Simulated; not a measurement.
# The crystal structure of Si₅P₆O₂₅

Si₅P₆O₂₅ (space group R3̄, No. 148), with a = 7.887 Å and c = 24.276 Å. The picture shows the structure after relaxing cell and atoms with PBEsol.

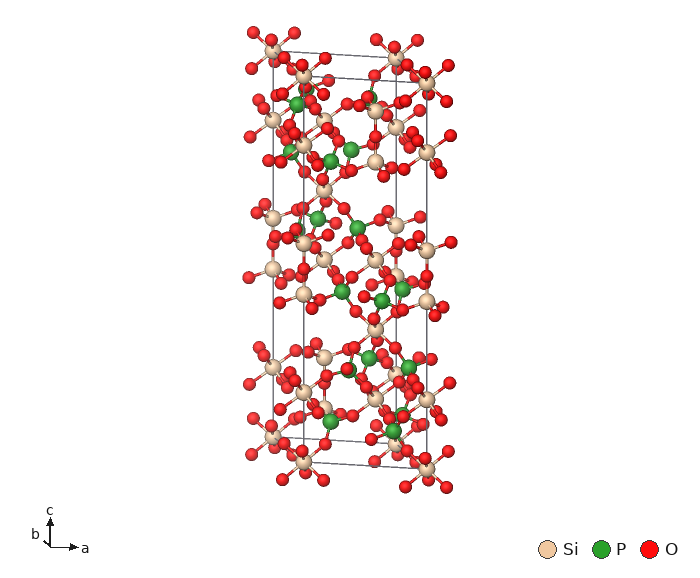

Thin lines mark the conventional cell. Atoms beyond the cell are drawn where they complete the neighbours of those inside.

Of the 15 Si atoms in the cell, 9 have six O neighbours, 1.75–1.79 Å away, at the corners of an octahedron. The other 6 have four O neighbours, 1.60–1.63 Å away, at the corners of a tetrahedron. Around each P lie four O, at the corners of a tetrahedron, 1.51–1.58 Å away. No two PO₄ tetrahedra have an atom in common. Taken together, the bonds run through the whole crystal in three dimensions.

With 3 formula units in a cell of 1307.8 Å³ the density is 2.77 g/cm³. The structure is taken as given: this run doesn't tell whether it is the form that the compound takes at room conditions.

Measured cost: 52 s on 4 threads of AMD EPYC 9R45 (Zen 5), shared host (cell relaxation, PBEsol, Si5P6O25, 36 atoms, k-mesh 4×4×4, cutoff 420 eV).
